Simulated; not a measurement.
# GeI2: single-point calculation

GeI2 (P-3m1, 3 atoms in the cell), computed with DFT, PBEsol, all-electron LAPW, scalar-relativistic; levels at fixed fractional wave vectors of a strained or displaced cell, no spin polarisation.

The structure derives from an entry of the Crystallography Open Database. It belongs to a series of runs on one base structure; here: under 10 GPa. Figures and captions count atoms from 1; the log counts them from 0 in places.

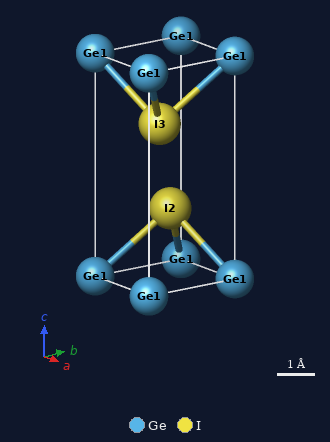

*The structure (ball-and-stick view of the cell of the calculation, seen slightly off an axis; atoms are numbered from 1 in the order of the input).*

**Key numbers**

```json
{"quantity": "outcome", "value": "converged"}
{"quantity": "space group (tolerance 0.01 Å)", "value": "P-3m1 (164)"}
{"quantity": "electrons in bands (core shells apart)", "value": "72"}
{"quantity": "free energy", "value": "−444197.8773 eV"}
{"quantity": "Fermi energy", "value": "12.861 eV"}
{"quantity": "gap on the k-point mesh", "value": "0.90 eV"}
{"quantity": "pressure", "value": "10.03 GPa"}
{"quantity": "largest force (length of the vector)", "value": "0.003 eV/Å"}
{"quantity": "hardware", "value": "1 thread of Intel Xeon (Granite Rapids), 64 GiB of memory available, shared host"}
{"quantity": "wall time", "value": "13 s"}
{"quantity": "peak memory", "value": "0.42 GiB"}
```

**Notes**

The cell is under a pressure of 10.0 GPa at this level, so it is not at its equilibrium volume.

**The input**
```yaml
crystal:
  lattice:
    - [3.87066573769, 0.0, 0.0]
    - [-1.93533286884, 3.3520948584, 0.0]
    - [0.0, 0.0, 6.20110987141]
  atoms:
    - { symbol: Ge, position: [0.0, 0.0, 0.0] }
    - { symbol: I, position: [0.333333333333, 0.666666666667, 0.282879161413] }
    - { symbol: I, position: [0.666666666667, 0.333333333333, 0.717120838587] }
kpoints:
  mp_grid: { grid: [6, 6, 4] }
scf:
  occupations: { method: fixed }
  convergence: { dr2_threshold: 1.0e-10 }
hamiltonian:
  xc: pbesol
  pseudopotentials: { kind: all_electron, lapw: { basis_error: 0.0005 } }
output:
  forces: true
  stress: true
  eigenstates:
    kpoints:
      - [0.0, 0.0, 0.0]
      - [0.0, 0.0, 0.5]
      - [0.5, -0.5, 0.0]
      - [0.0, 0.5, 0.0]
      - [0.5, 0.0, 0.0]
      - [-0.1, 0.1, 0.5]
      - [0.0, -0.1, 0.5]
      - [-0.1, 0.0, -0.5]
      - [-0.5, 0.0, -0.5]
      - [-0.5, 0.5, 0.5]
      - [0.0, -0.5, 0.5]
  eigenvalues: true
```

Run as:
```bash
dft run input.yaml --threads 1 --pin off --max-ram 3072MiB --backend cpu --events-out ev --progress --plain --runs-dir out
```

**Log**
```
LAPW: plane waves up to 7.995 Å⁻¹, error target 5.0e-4 eV per atom; small_component_spin mean_spin; Ge in spheres of 1.400 Å, 22 of its electrons in bands, Dirac shells []; I in spheres of 1.441 Å, 25 of its electrons in bands, Dirac shells [] (how accurate: hamiltonian.pseudopotentials.lapw.basis_error, Limitations)
Engine: dft, x86_64-unknown-linux-gnu
Pseudopotentials: kind: all_electron
Pseudopotential: Ge, LAPW, valence charge 22, lapw/all_electron/scalar/gaussian/Ge, Koelling and Harmon's equation, gaussian nucleus
Pseudopotential: I, LAPW, valence charge 25, lapw/all_electron/scalar/gaussian/I, Koelling and Harmon's equation, gaussian nucleus
Functional definition: PBEsol
  exchange = pbesol_x
  correlation = pbesol_c
davidson cushion auto → on  (no smearing: the cushion is to keep the highest requested band from converging to the state above it; pin scf.eigensolver.cushion to override)
Crystal: 3 atoms, lattice volume = 80.458 Å³
Basis set: ecut = 243.55568739535707 eV, 687 PW (Γ), exchange–correlation at level 2
Bands: 44, of which v1, the nominal top of the filled ones, is band 36 counted from 1 (35 counted from 0)
Symmetry: 12 space group operations
Space group: P-3m1 (ITA 164), of the structure as read, at distance tolerance 4.3e-5 Å
k-points: 24 of 144
Non-local potential: Ge, projectors of the file, none
Non-local potential: I, projectors of the file, none
Initial density: superposition of atomic densities (chi_scale 0.1, normalization cell, long waves kept (reshape's long-wave potential 0.23 eV rms))
Initial wavefunctions: plane waves of lowest kinetic energy (no species holds an atomic orbital)
Functional: x = pbesol(κ = 0.804, μ = 0.12345679012345678), c = pbesol(β = 0.046)
iter 1 solved again at ethr=1.18e-4 eV; its pass at ethr=1.00e-1 eV (dr2=8.51e-2 eV) is discarded
SCF iter   1: F=—  HF=-444197.888912 eV  |F-HF|=—  |Δ(HF+E_count)|=         —  Δρ=9.15e-3  dr2=8.57e-2  ethr=1.18e-4  ⟨swp⟩=3.0  Hψ=6947  notcnv=0
preconditioner: auto → Resta (q_TF=auto, 2.678 Å⁻¹)  ε∞=3.2  [insulator: Δε(μ)=0.956 eV  Ē_g=11.794 eV  n_scr=22 (ndim 8)  ℏωp=17.6 eV  f_vac=0.034  ε∞_Penn≈3.2]
SCF iter   2: F=—  HF=-444197.879524 eV  |F-HF|=—  |Δ(HF+E_count)|=   9.39e-3  Δρ=5.46e-3  dr2=2.89e-2  ethr=1.18e-4  ⟨swp⟩=2.0  Hψ=3266  notcnv=0
iter 3 solved again at ethr=1.46e-6 eV; its pass at ethr=4.01e-5 eV (dr2=1.05e-3 eV) is discarded
SCF iter   3: F=—  HF=-444197.878026 eV  |F-HF|=—  |Δ(HF+E_count)|=   1.50e-3  Δρ=9.12e-4  dr2=1.05e-3  ethr=1.46e-6  ⟨swp⟩=2.2  Hψ=5640  notcnv=0
SCF iter   4: F=—  HF=-444197.877367 eV  |F-HF|=—  |Δ(HF+E_count)|=         —  Δρ=3.88e-4  dr2=1.92e-4  ethr=1.46e-6  ⟨swp⟩=2.1  Hψ=3266  notcnv=0
the basis was enlarged: its passes take 68.2 KiB over the memory plan, 1 of 1 planned eigensolver slots
SCF iter   5: F=—  HF=-444197.877308 eV  |F-HF|=—  |Δ(HF+E_count)|=   5.89e-5  Δρ=1.89e-4  dr2=7.83e-5  ethr=2.67e-7  ⟨swp⟩=3.0  Hψ=3399  notcnv=0
SCF iter   6: F=—  HF=-444197.877303 eV  |F-HF|=—  |Δ(HF+E_count)|=   4.75e-6  Δρ=5.96e-5  dr2=4.14e-6  ethr=1.09e-7  ⟨swp⟩=3.0  Hψ=3389  notcnv=0
SCF iter   7: F=—  HF=-444197.877306 eV  |F-HF|=—  |Δ(HF+E_count)|=   2.93e-6  Δρ=1.69e-5  dr2=3.02e-7  ethr=5.75e-9  ⟨swp⟩=3.0  Hψ=3517  notcnv=0
SCF iter   8: F=—  HF=-444197.877306 eV  |F-HF|=—  |Δ(HF+E_count)|=   2.84e-7  Δρ=4.67e-6  dr2=3.50e-8  ethr=4.20e-10  ⟨swp⟩=3.3  Hψ=3593  notcnv=0
SCF iter   9: F=—  HF=-444197.877306 eV  |F-HF|=—  |Δ(HF+E_count)|=   2.95e-8  Δρ=1.29e-6  dr2=1.79e-9  ethr=4.87e-11  ⟨swp⟩=3.0  Hψ=3429  notcnv=0
SCF iter  10: F=—  HF=-444197.877306 eV  |F-HF|=—  |Δ(HF+E_count)|=   2.15e-9  Δρ=4.50e-7  dr2=2.41e-10  ethr=5.36e-12 (applied; sched 2.48e-12)  ⟨swp⟩=3.1  Hψ=3451  notcnv=0
SCF iter  11: F=-444197.877306 eV  HF=-444197.877306 eV  |F-HF|=2.91e-10  |Δ(HF+E_count)|=  3.49e-10  Δρ=1.17e-7  dr2=2.26e-11  ethr=5.04e-12 (applied; sched 1.00e-12)  ⟨swp⟩=2.9  Hψ=3303  notcnv=0
SCF 1 converged in 11 iterations: F = -444197.877306 eV  dr2 = 2.26e-11
```

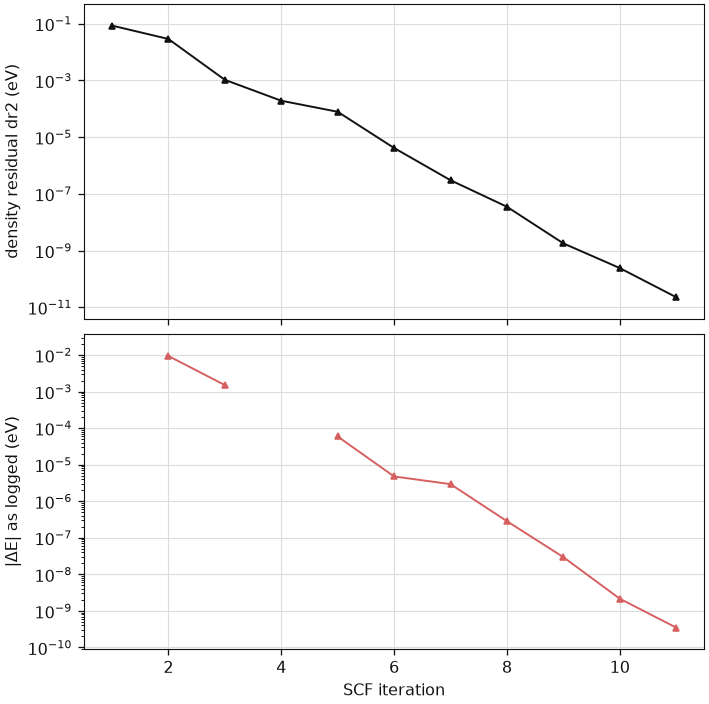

*Convergence of the self-consistent field: density residual dr2 and size of the energy change against the SCF iteration.*

The residual falls at every step.

```
NSCF: frozen V_eff on 11 k-points
SCF converged after 11 iterations
Free energy (F): -444197.877306 eV
Harris-Foulkes:  -444197.877306 eV  (|F-HF|=2.91e-10)
Internal energy: -444197.877306 eV  (E = F + TS)
E sigma→0 (E₀):  -444197.877306 eV
Fermi energy:    12.860653 eV
--- Per-component energies (eV) ---
  E_band       = -3542.604035
  E_kinetic    = 467966.378685
  E_xc         = -11847.864942
  E_electrostatic = -900316.391049  (all electrons and nuclei)
  E_smearing   = -0.000000  (= −TS)
  E_closure    = 0.000000  (closes the sum)
  E_atoms      = -444189.022620  (free atoms, spherical and without spin; not in F)
  Σ components = -444197.877306   (vs F -444197.877306, Δ=0.00e0)
  Basis errors (estimates in eV, not in F): energy 2.2e-4 per atom: plane waves 2.0e-4 (1.1e-4 summed), levels above the bands 0.0e0, relativity 1.2e-8, radial functions 1.8e-5, core shells 6.9e-10; eigenvalues (radial functions only) 1.1e-6; not estimated: angular momenta, meshes, grids; target (lapw.basis_error) 5.0e-4; muffin-tin radii Ge 1.400 Å, I 1.441 Å
--- Forces (eV/Å), atoms counted from 1 ---
  atom   1  Ge     0.00000000     0.00000000     0.00000000
  atom   2  I     -0.00000000    -0.00000000     0.00285589
  atom   3  I      0.00000000     0.00000000    -0.00285589
  max |Σ_I F_I| component: 5.78e-19 eV/Å
--- Stress (GPa, compression-positive) ---
       10.027690      -0.000000       0.000000
       -0.000000      10.027690      -0.000000
        0.000000      -0.000000      10.033069
  P = ⅓ Tr σ = 10.0295 GPa (100.295 kbar)
--- Band table (eV; the first three rows and the last of 24) ---
  k-point 0: bands = ["-163.1391", "-163.1391", "-151.1455", "-110.2230", "-110.2229", "-110.1988", "-110.1988", "-110.1988", "-110.1988", "-98.4642", "-98.4557", "-98.4557", "-33.1446", "-33.1445", "-33.1412", "-33.1412", "-33.1364", "-33.1364", "-33.1188", "-33.1188", "-33.1184", "-33.1184", "-12.4307", "-12.4307", "-12.4274", "-12.4182", "-12.4182", "-2.7540", "-1.0212", "3.5792", "10.4458", "10.4458", "10.6156", "10.6156", "10.6490", "10.8265", "14.5699", "14.8011", "14.8011", "18.0490", "18.6734", "19.5231", "19.5231", "19.8883"]
  k-point 1: bands = ["-163.1391", "-163.1391", "-151.1455", "-110.2230", "-110.2229", "-110.1988", "-110.1988", "-110.1988", "-110.1988", "-98.4642", "-98.4557", "-98.4557", "-33.1447", "-33.1444", "-33.1411", "-33.1411", "-33.1365", "-33.1365", "-33.1188", "-33.1188", "-33.1184", "-33.1184", "-12.4307", "-12.4307", "-12.4274", "-12.4182", "-12.4182", "-2.5763", "-1.3926", "4.2053", "8.8799", "10.3229", "10.3229", "10.8090", "10.8090", "12.2020", "14.3833", "14.5375", "14.5375", "17.4169", "18.9306", "18.9306", "19.5079", "20.7744"]
  k-point 2: bands = ["-163.1391", "-163.1391", "-151.1455", "-110.2230", "-110.2229", "-110.1988", "-110.1988", "-110.1988", "-110.1988", "-98.4642", "-98.4557", "-98.4557", "-33.1448", "-33.1443", "-33.1409", "-33.1409", "-33.1367", "-33.1367", "-33.1188", "-33.1188", "-33.1184", "-33.1184", "-12.4307", "-12.4307", "-12.4274", "-12.4182", "-12.4182", "-2.1479", "-1.9873", "5.0410", "7.6801", "10.2618", "10.2618", "10.9469", "10.9469", "12.8607", "14.1246", "14.2932", "14.2932", "17.0136", "18.6091", "18.6091", "20.3097", "20.9771"]
  k-point 23: bands = ["-163.1391", "-163.1391", "-151.1455", "-110.2229", "-110.2229", "-110.1988", "-110.1988", "-110.1988", "-110.1988", "-98.4642", "-98.4557", "-98.4557", "-33.1441", "-33.1441", "-33.1421", "-33.1384", "-33.1384", "-33.1366", "-33.1177", "-33.1171", "-33.1171", "-33.1168", "-12.4356", "-12.4356", "-12.4226", "-12.4150", "-12.4150", "-0.7601", "-0.7601", "3.4664", "6.5088", "6.5088", "6.8290", "10.4709", "10.4709", "11.8616", "14.1308", "14.1308", "14.8425", "19.3183", "19.8409", "19.8409", "20.3623", "21.4393"]
```

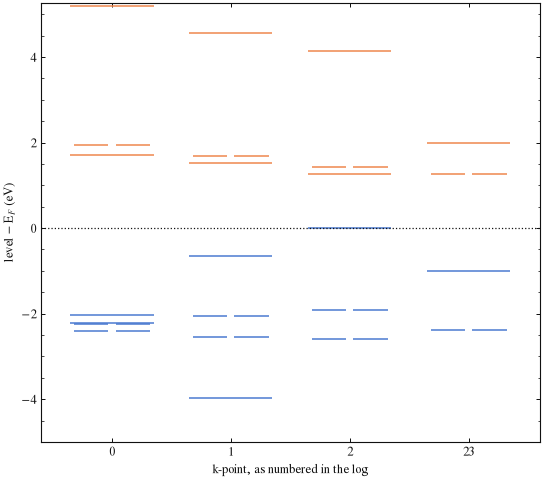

*Kohn–Sham levels near the Fermi level (dotted) at the few k-points that the log prints; levels within 0.02 eV of each other stand side by side.*

Among these points the highest filled and lowest empty levels are 1.26 eV apart; the gap on the full mesh, 0.90 eV, has an edge at a point that isn't printed.
